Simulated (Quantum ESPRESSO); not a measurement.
# Beryllium (P6_3/mmc): functionals and potentials for phonons

Aim: how far do the phonons of Beryllium (P6_3/mmc) hang on the functional and the potentials?

Calculated with Quantum ESPRESSO 7.5; DFT LDA, scalar-relativistic, plane waves, PseudoDojo norm-conserving pseudopotentials.

The experiments to compare with:

“D retention and material defects probed using Raman microscopy in JET limiter samples and beryllium-based synthesized samples” (2021, arxiv:2109.15077) quotes from earlier work for Be, hexagonal close-packed (crystalline beryllium, reference value from earlier work): Raman mode (E2g) 455 cm⁻¹ [literature value quoted in the methods section; measurement temperature and sample not …].

This is a report of a sequence of runs, with most program output left out.

### 1. Starting point

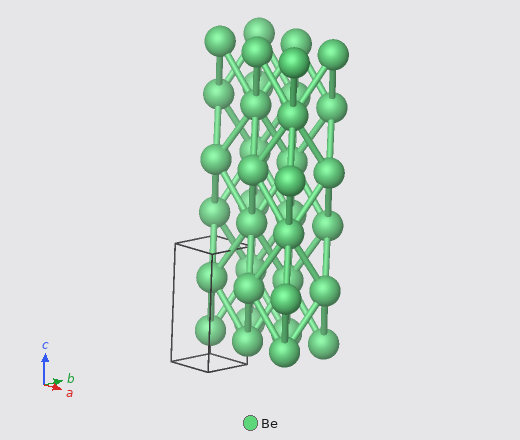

Start, viewed slightly off an axis; beryllium green. 3×2×3 cells are drawn.

Structure file:

```cif
data_structure
_symmetry_space_group_name_H-M 'P6_3/mmc'
_symmetry_Int_Tables_number 194
_cell_length_a 2.2853
_cell_length_b 2.2853
_cell_length_c 3.5842
_cell_angle_alpha 90.000
_cell_angle_beta 90.000
_cell_angle_gamma 120.000
_cell_volume 16.21
loop_
_atom_site_label
_atom_site_type_symbol
_atom_site_symmetry_multiplicity
_atom_site_Wyckoff_symbol
_atom_site_fract_x
_atom_site_fract_y
_atom_site_fract_z
_atom_site_occupancy
Be1 Be 2 c 0.33333 0.66667 0.25000 1
```

### 2. A first look

A cheap run with smearing and empty bands tells whether the crystal has a gap, which decides between fixed occupations and smearing later on.

The input, probe.in:

```
&control
   calculation = 'scf'
   prefix = 'x'
   outdir = './tmp'
   pseudo_dir = './pseudo'
   tprnfor = .true.
   tstress = .true.
   verbosity = 'high'
/
&system
   ibrav = 0
   nat = 2
   ntyp = 1
   ecutwfc = 88.0
   occupations = 'smearing'
   smearing = 'gaussian'
   degauss = 0.01
/
&electrons
   conv_thr = 1.0d-07
   mixing_beta = 0.7
   electron_maxstep = 100
/
ATOMIC_SPECIES
 Be      9.0122  Be.upf
CELL_PARAMETERS angstrom
     2.285300000    0.000000000    0.000000000
    -1.142650000    1.979127855    0.000000000
     0.000000000    0.000000000    3.584200000
ATOMIC_POSITIONS crystal
 Be     0.333333333   0.666666667   0.250000000
 Be     0.666666667   0.333333333   0.750000000
K_POINTS automatic
 9 9 6 0 0 0
```

Run with:

```sh
$ OMP_NUM_THREADS=1 mpirun -n 4 pw.x -nk 4 -in probe.in > probe.out
```

The job ended after 2.8 s (4 MPI ranks of Intel Xeon at 2.70GHz, shared host; 9.4 s of CPU time).

Read from the output:

```
volume per atom   : 8.105 Å³
pressure          : -8.167 GPa
gap on the k-mesh : 0 eV
```

No gap opens on this mesh, so smearing is kept; the start stands at -8.2 GPa.

### 3. Relaxing the cell and atoms

The relaxation runs at a cutoff a fifth above that of the response, since stress converges more slowly with the basis than frequencies do. Forces and stress are brought to rest with tight thresholds.

The input, relax.in:

```
&control
   calculation = 'vc-relax'
   prefix = 'x'
   outdir = './tmp'
   pseudo_dir = './pseudo'
   tprnfor = .true.
   tstress = .true.
   forc_conv_thr = 2.0d-05
   etot_conv_thr = 1.0d-07
   nstep = 40
/
&system
   ibrav = 0
   nat = 2
   ntyp = 1
   ecutwfc = 106
   occupations = 'smearing'
   smearing = 'mv'
   degauss = 0.02
/
&electrons
   conv_thr = 1.0d-11
   mixing_beta = 0.7
   electron_maxstep = 100
/
&ions
/
&cell
   press_conv_thr = 0.2
/
ATOMIC_SPECIES
 Be      9.0122  Be.upf
CELL_PARAMETERS angstrom
     2.285300000    0.000000000    0.000000000
    -1.142650000    1.979127855    0.000000000
     0.000000000    0.000000000    3.584200000
ATOMIC_POSITIONS crystal
 Be     0.333333333   0.666666667   0.250000000
 Be     0.666666667   0.333333333   0.750000000
K_POINTS automatic
 18 18 10 0 0 0
```

Run with:

```sh
$ OMP_NUM_THREADS=1 mpirun -n 4 pw.x -nk 4 -in relax.in > relax.out
```

It took 80 s on 4 MPI ranks.

Relaxation path:

```csv
step,energy less that of the first step (eV),largest force (eV/Å),pressure (GPa),volume (Å³)
1,0.0000,0.0000,-8.10,16.21
2,-0.0246,0.0000,-3.50,15.55
3,-0.0297,0.0000,0.37,15.07
4,-0.0298,0.0000,0.01,15.11
5,-0.0298,0.0000,-0.01,15.12
6,-0.0298,0.0000,0.00,15.12
7,-0.0297,0.0000,0.00,15.12
```

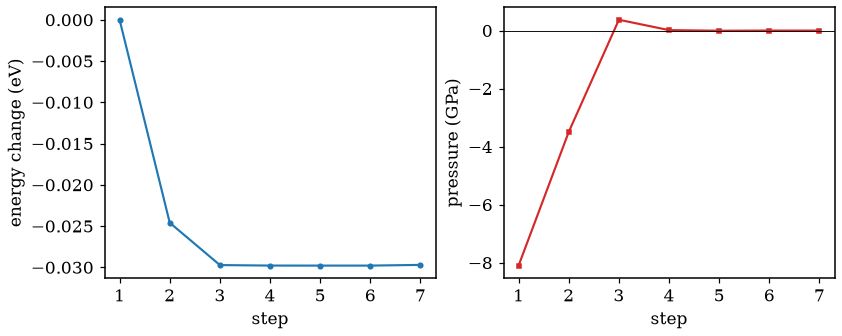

Energy and pressure along the relaxation.

```csv
"conventional cell, symmetrised",before,after,change
a (Å),2.285,2.226,-2.6 %
b (Å),2.285,2.226,-2.6 %
c (Å),3.584,3.524,-1.7 %
volume (Å³/atom),8.11,7.56,-6.8 %
```

The relaxed structure:

```xyz
2
Lattice="2.2255 0.0000 0.0000 -1.1128 1.9274 0.0000 0.0000 0.0000 3.5239" Properties=species:S:1:pos:R:3 pbc="T T T"
Be    0.0000    1.2849    0.8810
Be    1.1128    0.6425    2.6430
```

The last row of the table of steps is pw.x's closing run on a basis chosen anew for the final cell, so its energy can jump.

Numbers from this step:

```
volume per atom : 7.558 Å³
pressure        : -0.001667 GPa
```

The volume changes by -6.8 % from the cell with which this run began.

### 4. Self-consistent run for the response

The response is built on this ground state, so it is converged far tighter than an energy would need. Smearing stays on, as the first look found no gap above 0.3 eV.

The input, scf.in:

```
&control
   calculation = 'scf'
   prefix = 'x'
   outdir = './tmp'
   pseudo_dir = './pseudo'
   tprnfor = .true.
   tstress = .true.
/
&system
   ibrav = 0
   nat = 2
   ntyp = 1
   ecutwfc = 88.0
   occupations = 'smearing'
   smearing = 'mv'
   degauss = 0.02
/
&electrons
   conv_thr = 1.0d-12
   mixing_beta = 0.7
   electron_maxstep = 100
/
ATOMIC_SPECIES
 Be      9.0122  Be.upf
CELL_PARAMETERS angstrom
     2.225536819    0.000000000    0.000000000
    -1.112768410    1.927371422    0.000000000
     0.000000000    0.000000000    3.523936857
ATOMIC_POSITIONS crystal
 Be     0.333333333   0.666666667   0.250000000
 Be     0.666666667   0.333333333   0.750000000
K_POINTS automatic
 20 20 10 0 0 0
```

Run with:

```sh
$ OMP_NUM_THREADS=1 mpirun -n 4 pw.x -nk 4 -in scf.in > scf.out
```

Wall time 13 s (4 MPI ranks); 50 s of CPU time.

Numbers from this step:

| Property | Result |
| --- | --- |
| pressure | 0.01467 GPa |

The cell stands at 0.015 GPa, close enough for phonons.

### 5. Zone-centre response

At q = 0 one unit cell holds all displacements; symmetry groups them into irreducible representations that are solved one by one. With smeared occupations no response to a homogeneous field can be asked.

The input, ph.in:

```
phonons
&inputph
   prefix = 'x'
   outdir = './tmp'
   fildyn = 'g.dyn'
   tr2_ph = 1.0d-18
   alpha_mix(1) = 0.4
   nmix_ph = 8
/
0.000000000000 0.000000000000 0.000000000000
```

Run with:

```sh
$ OMP_NUM_THREADS=1 mpirun -n 4 ph.x -nk 4 -in ph.in > ph.out
```

The job ended after 81 s (4 MPI ranks; 5.3 min of CPU time).

This step gave:

```
largest acoustic frequency at the zone centre before the sum rule : 3.56 cm⁻¹
highest optical zone-centre mode (no LO-TO term)                  : 707.9 cm⁻¹
lowest optical zone-centre mode                                   : 478.1 cm⁻¹
```

The acoustic modes at Γ come out as far as 3.6 cm⁻¹ from zero, where they should vanish, a small numerical error.

### 6. Modes with the sum rule

A rigid shift of the crystal must cost nothing, but grids and finite bases break this; the acoustic sum rule is imposed before the matrix is diagonalised again.

The input, dynmat.in:

```
&input
   fildyn = 'g.dyn'
   asr = 'crystal'
   fileig = 'dynmat.eig'
/
```

Run with:

```sh
$ dynmat.x -in dynmat.in > dynmat.out
```

Run time: 0.74 s. Hardware: 1 thread.

Unit eigenvectors of the mass-weighted matrix after the sum rule; no LO-TO term. Modes at Γ:

```csv
mode,frequency (cm⁻¹),symmetry
1,0.0,acoustic
2,0.0,acoustic
3,0.0,acoustic
4,478.1,E2g
5,478.1,E2g
6,707.9,B1g
```

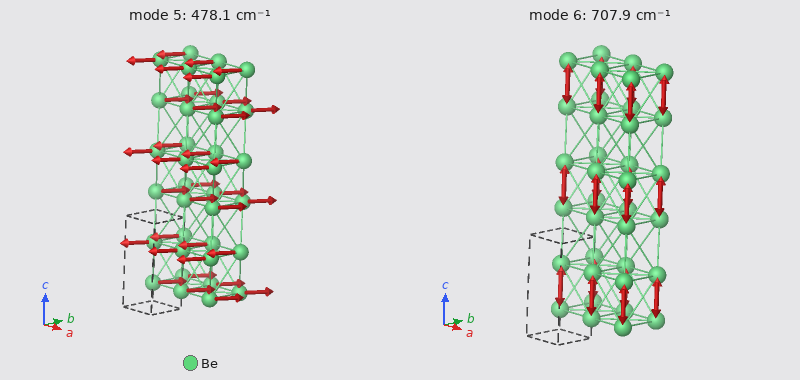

Displacement patterns of modes 5 and 6 at Γ; arrows are exaggerated. 3×2×3 cells are drawn.

The rule moves no optical mode by more than 0.1 cm⁻¹.

### 7. Relaxing the cell and atoms, PBE, PseudoDojo NC

Each level has its own equilibrium cell, and frequencies belong to that cell.

The potential files change with the level, under the same file names as before.

This step: DFT PBE, scalar-relativistic, plane waves, PseudoDojo norm-conserving pseudopotentials (Quantum ESPRESSO 7.5).

Changes to relax.in since step 3:

```diff
@@ -33,5 +33,5 @@
 CELL_PARAMETERS angstrom
-     2.285300000    0.000000000    0.000000000
-    -1.142650000    1.979127855    0.000000000
-     0.000000000    0.000000000    3.584200000
+     2.225536819    0.000000000    0.000000000
+    -1.112768410    1.927371422    0.000000000
+     0.000000000    0.000000000    3.523936857
 ATOMIC_POSITIONS crystal
```

Run with:

```sh
$ OMP_NUM_THREADS=1 mpirun -n 4 pw.x -nk 4 -in relax.in > relax.out
```

Wall time 74 s (4 MPI ranks); 4.9 min of CPU time.

Step by step:

```csv
step,energy less that of the first step (eV),largest force (eV/Å),pressure (GPa),volume (Å³)
1,0.0000,0.0000,6.97,15.12
2,-0.0152,0.0000,2.08,15.66
3,-0.0168,0.0000,0.12,15.90
4,-0.0169,0.0000,0.00,15.92
5,-0.0169,0.0000,-0.01,15.92
6,-0.0169,0.0000,0.00,15.92
7,-0.0169,0.0000,0.00,15.92
```

```csv
"conventional cell, symmetrised",before,after,change
a (Å),2.226,2.266,+1.8 %
b (Å),2.226,2.266,+1.8 %
c (Å),3.524,3.581,+1.6 %
volume (Å³/atom),7.56,7.96,+5.3 %
```

Final coordinates:

```
Be
1.0
     2.26589    0.00000    0.00000
    -1.13295    1.96232    0.00000
     0.00000    0.00000    3.58053
Be
2
Direct
  0.33333 0.66667 0.25000
  0.66667 0.33333 0.75000
```

This step gave:

| Quantity | Value |
| --- | --- |
| volume per atom | 7.960 Å³ |
| pressure | -0.004 GPa |

The volume changes by +5.3 % from the cell with which this run began.

### 8. Self-consistent run for the response, PBE, PseudoDojo NC

Changes to scf.in since step 4:

```diff
@@ -25,5 +25,5 @@
 CELL_PARAMETERS angstrom
-     2.225536819    0.000000000    0.000000000
-    -1.112768410    1.927371422    0.000000000
-     0.000000000    0.000000000    3.523936857
+     2.265894162    0.000000000    0.000000000
+    -1.132947081    1.962321906    0.000000000
+     0.000000000    0.000000000    3.580527645
 ATOMIC_POSITIONS crystal
```

Run with:

```sh
$ OMP_NUM_THREADS=1 mpirun -n 4 pw.x -nk 4 -in scf.in > scf.out
```

It took 11 s on 4 MPI ranks; 43 s of CPU time.

Read from the output:

```
pressure : 0.01467 GPa
```

### 9. Zone-centre response, PBE, PseudoDojo NC

It starts from a fresh copy of the ground state of step 8.

ph.in is that of step 5.

Run with:

```sh
$ OMP_NUM_THREADS=1 mpirun -n 4 ph.x -nk 4 -in ph.in > ph.out
```

The job ended after 78 s (4 MPI ranks).

Read from the output:

```
largest acoustic frequency at the zone centre before the sum rule : 34.76 cm⁻¹
highest optical zone-centre mode (no LO-TO term)                  : 686.2 cm⁻¹
lowest optical zone-centre mode                                   : 462.7 cm⁻¹
```

The acoustic modes at Γ come out as far as 34.8 cm⁻¹ from zero, where they should vanish, a sizeable error of basis and grid.

### 10. Modes with the sum rule, PBE, PseudoDojo NC

dynmat.in is that of step 6.

Run with:

```sh
$ dynmat.x -in dynmat.in > dynmat.out
```

Wall time 0.74 s (1 thread).

Unit eigenvectors of the mass-weighted matrix after the sum rule; no LO-TO term. Modes at Γ:

```csv
mode,frequency (cm⁻¹),symmetry
1,0.0,acoustic
2,0.0,acoustic
3,0.0,acoustic
4,462.7,E2g
5,462.7,E2g
6,686.2,B1g
```

With PBE and PseudoDojo NC the highest optical mode lies at 686 cm⁻¹, -3.1 % from the first level, in a cell 5.3 % larger.

### 11. Check by a frozen phonon, PBE, PseudoDojo NC

The atoms are moved along one mode, by 0.015 Å at most in any Cartesian component, and the restoring forces give its frequency without the response code: a check of the response kernel of this functional.

The input, frozen.in:

```
&control
   calculation = 'scf'
   prefix = 'x'
   outdir = './tmp'
   pseudo_dir = './pseudo'
   tprnfor = .true.
/
&system
   ibrav = 0
   nat = 2
   ntyp = 1
   ecutwfc = 88.0
   occupations = 'smearing'
   smearing = 'mv'
   degauss = 0.02
/
&electrons
   conv_thr = 1.0d-11
   mixing_beta = 0.7
   electron_maxstep = 100
/
ATOMIC_SPECIES
 Be      9.0122  Be.upf
CELL_PARAMETERS angstrom
     2.265894162    0.000000000    0.000000000
    -1.132947081    1.962321906    0.000000000
     0.000000000    0.000000000    3.580527645
ATOMIC_POSITIONS crystal
 Be     0.333333333   0.666666667   0.254189327
 Be     0.666666667   0.333333333   0.745810673
K_POINTS automatic
 20 20 10 0 0 0
```

Run with:

```sh
$ OMP_NUM_THREADS=1 mpirun -n 4 pw.x -nk 4 -in frozen.in > frozen.out
```

Wall time 15 s (4 MPI ranks).

This step gave:

* frequency from the forces: 686.9 cm⁻¹
* frequency from linear response: 686.2 cm⁻¹

The forces give 686.9 cm⁻¹ against 686.2 cm⁻¹ from linear response after the sum rule.

### 12. Check by a frozen phonon, PBE, PseudoDojo NC

Changes to frozen.in since step 11:

```diff
@@ -28,4 +28,4 @@
 ATOMIC_POSITIONS crystal
- Be     0.333333333   0.666666667   0.254189327
- Be     0.666666667   0.333333333   0.745810673
+ Be     0.339953237   0.666666667   0.250000000
+ Be     0.660046763   0.333333333   0.750000000
 K_POINTS automatic
```

Run time: 41 s. Hardware: 4 MPI ranks; 2.7 min of CPU time.

This step gave:

```
frequency from the forces      : 462.3 cm⁻¹
frequency from linear response : 462.7 cm⁻¹
```

The forces give 462.3 cm⁻¹ against 462.7 cm⁻¹ from linear response after the sum rule.

### 13. Relaxing the cell and atoms, PBEsol, PseudoDojo NC

The potential files change with the level, under the same file names as before.

This step: DFT PBEsol, scalar-relativistic, plane waves, PseudoDojo norm-conserving pseudopotentials (Quantum ESPRESSO 7.5).

relax.in is that of step 7.

Run with:

```sh
$ OMP_NUM_THREADS=1 mpirun -n 4 pw.x -nk 4 -in relax.in > relax.out
```

Run time: 66 s. Hardware: 4 MPI ranks.

Relaxation path:

```csv
step,energy less that of the first step (eV),largest force (eV/Å),pressure (GPa),volume (Å³)
1,0.0000,0.0000,5.43,15.12
2,-0.0093,0.0000,1.68,15.54
3,-0.0104,0.0000,0.08,15.74
4,-0.0104,0.0000,0.00,15.75
5,-0.0104,0.0000,-0.01,15.75
6,-0.0105,0.0000,-0.01,15.75
```

```csv
"conventional cell, symmetrised",before,after,change
a (Å),2.226,2.257,+1.4 %
b (Å),2.226,2.257,+1.4 %
c (Å),3.524,3.570,+1.3 %
volume (Å³/atom),7.56,7.87,+4.2 %
```

The relaxed structure:

```
CELL_PARAMETERS angstrom
2.25693 0.00000 0.00000
-1.12846 1.95456 0.00000
0.00000 0.00000 3.56996
ATOMIC_POSITIONS crystal
Be 0.33333 0.66667 0.25000
Be 0.66667 0.33333 0.75000
```

Numbers from this step:

```
volume per atom : 7.874 Å³
pressure        : -0.006667 GPa
```

The volume changes by +4.2 % from the cell with which this run began.

### 14. Self-consistent run for the response, PBEsol, PseudoDojo NC

Changes to scf.in since step 8:

```diff
@@ -25,5 +25,5 @@
 CELL_PARAMETERS angstrom
-     2.265894162    0.000000000    0.000000000
-    -1.132947081    1.962321906    0.000000000
-     0.000000000    0.000000000    3.580527645
+     2.256925771    0.000000000    0.000000000
+    -1.128462886    1.954555053    0.000000000
+     0.000000000    0.000000000    3.569957872
 ATOMIC_POSITIONS crystal
```

Run with:

```sh
$ OMP_NUM_THREADS=1 mpirun -n 4 pw.x -nk 4 -in scf.in > scf.out
```

Run time: 14 s. Hardware: 4 MPI ranks.

This step gave:

```yaml
pressure: 0.01100 GPa
```

### 15. Linear response at Γ, PBEsol, PseudoDojo NC

It starts from a fresh copy of the ground state of step 14.

ph.in is that of step 9.

Run with:

```sh
$ OMP_NUM_THREADS=1 mpirun -n 4 ph.x -nk 4 -in ph.in > ph.out
```

Wall time 77 s (4 MPI ranks).

This step gave:

```
largest acoustic frequency at the zone centre before the sum rule : -25.29 cm⁻¹
highest optical zone-centre mode (no LO-TO term)                  : 693.5 cm⁻¹
lowest optical zone-centre mode                                   : 465 cm⁻¹
```

The acoustic modes at Γ come out as far as 25.3 cm⁻¹ from zero, where they should vanish, a sizeable error of basis and grid or of the response kernel of this functional.

### 16. Zone-centre analysis, PBEsol, PseudoDojo NC

dynmat.in is that of step 10.

Run with:

```sh
$ dynmat.x -in dynmat.in > dynmat.out
```

It took 0.7 s on 1 thread.

Unit eigenvectors of the mass-weighted matrix after the sum rule; no LO-TO term. Modes at Γ:

```csv
mode,frequency (cm⁻¹),symmetry
1,0.0,acoustic
2,0.0,acoustic
3,0.0,acoustic
4,465.0,E2g
5,465.0,E2g
6,693.5,B1g
```

With PBEsol and PseudoDojo NC the highest optical mode lies at 694 cm⁻¹, -2.0 % from the first level, in a cell 4.2 % larger.

### 17. Check by a frozen phonon, PBEsol, PseudoDojo NC

The input, frozen.in:

```
&control
   calculation = 'scf'
   prefix = 'x'
   outdir = './tmp'
   pseudo_dir = './pseudo'
   tprnfor = .true.
/
&system
   ibrav = 0
   nat = 2
   ntyp = 1
   ecutwfc = 88.0
   occupations = 'smearing'
   smearing = 'mv'
   degauss = 0.02
/
&electrons
   conv_thr = 1.0d-11
   mixing_beta = 0.7
   electron_maxstep = 100
/
ATOMIC_SPECIES
 Be      9.0122  Be.upf
CELL_PARAMETERS angstrom
     2.256925771    0.000000000    0.000000000
    -1.128462886    1.954555053    0.000000000
     0.000000000    0.000000000    3.569957872
ATOMIC_POSITIONS crystal
 Be     0.333333333   0.666666667   0.254201730
 Be     0.666666667   0.333333333   0.745798270
K_POINTS automatic
 20 20 10 0 0 0
```

Run with:

```sh
$ OMP_NUM_THREADS=1 mpirun -n 4 pw.x -nk 4 -in frozen.in > frozen.out
```

Run time: 13 s. Hardware: 4 MPI ranks.

Numbers from this step:

```yaml
frequency_from_the_forces: 694.5 cm⁻¹
frequency_from_linear_response: 693.5 cm⁻¹
```

The forces give 694.5 cm⁻¹ against 693.5 cm⁻¹ from linear response after the sum rule.

### 18. Check by a frozen phonon, PBEsol, PseudoDojo NC

Changes to frozen.in since step 17:

```diff
@@ -28,4 +28,4 @@
 ATOMIC_POSITIONS crystal
- Be     0.333333333   0.666666667   0.254201730
- Be     0.666666667   0.333333333   0.745798270
+ Be     0.339979542   0.666666667   0.250000000
+ Be     0.660020458   0.333333333   0.750000000
 K_POINTS automatic
```

The job ended after 30 s (4 MPI ranks; 2 min of CPU time).

Numbers from this step:

```yaml
frequency_from_the_forces: 464.8 cm⁻¹
frequency_from_linear_response: 465 cm⁻¹
```

The forces give 464.8 cm⁻¹ against 465.0 cm⁻¹ from linear response after the sum rule.

### 19. The ladder

Crystal sum rule. Levels:

```csv
functional,potentials,ecutwfc (Ry),k mesh,volume (Å³/atom),pressure (GPa),gap (eV),optical mode 1 (cm⁻¹),optical mode 2 (cm⁻¹),optical mode 3 (cm⁻¹),mean ε∞,CPU time (s)
LDA,PseudoDojo norm-conserving,88,20x20x10,7.558,0.01,0,478.1,478.1,707.9,–,370.6
PBE,PseudoDojo norm-conserving,88,20x20x10,7.96,0.01,0,462.7,462.7,686.2,–,351.4
PBEsol,PseudoDojo norm-conserving,88,20x20x10,7.874,0.01,0,465,465,693.5,–,357.4
```

### 20. Outcome

```json
{"space group after relaxation": "P6_3/mmc", "volume per atom": "7.56 Å³", "highest optical zone-centre mode (no LO-TO term)": "707.9 cm⁻¹", "lowest optical zone-centre mode": "478.1 cm⁻¹", "imaginary optical modes at the zone centre, first level (no q mesh in this session)": "none", "highest listed optical mode, LDA with PseudoDojo NC": "707.9 cm⁻¹", "highest listed optical mode, PBE with PseudoDojo NC": "686.2 cm⁻¹", "highest listed optical mode, PBEsol with PseudoDojo NC": "693.5 cm⁻¹"}
```

Counted from their means, the levels span 5.2 % in volume and 3.1 % in the highest listed mode. Levels with a larger cell give a softer mode. At the LDA level the optical modes of Beryllium (P6_3/mmc) at the zone centre run from 478 to 708 cm⁻¹. These are harmonic frequencies at zero temperature: anharmonic shifts and linewidths and thermal expansion are left out. In a metal the frequencies hang on the k mesh and the smearing, most of all near Kohn anomalies.

Calculation against experiment:

| quantity | measured | LDA PseudoDojo norm-conserving, Quantum ESPRESSO | PBE PseudoDojo norm-conserving, Quantum ESPRESSO | PBEsol PseudoDojo norm-conserving, Quantum ESPRESSO |
| --- | --- | --- | --- | --- |
| Raman mode, E2g (cm⁻¹) | 455 | 478 (+5.1 %) | 463 (+1.7 %) | 465 (+2.2 %) |

Measured values from arxiv:2109.15077 (2021).

How well it matches: The Raman mode is off by +5.1 % at LDA PseudoDojo norm-conserving, Quantum ESPRESSO: fair agreement. Of the levels listed, nearest comes PBE PseudoDojo norm-conserving, Quantum ESPRESSO (+1.7 %). The grades are ours: good and fair within 3 and 7 % for the Raman mode. Zero-point motion and thermal expansion are not in the computed Raman mode.

[Host names and launcher messages were left out of these logs when they were recorded.]

[Logs are printed without paths, hosts, clocks, repeated set-up lines and the standing remarks that a program may print on its own settings, such as how far it seeks lower states.]

[Hosts, paths, dates, database ids (printed as entryN), source tags and the programs' standing remarks are cut or masked in the printed files.]
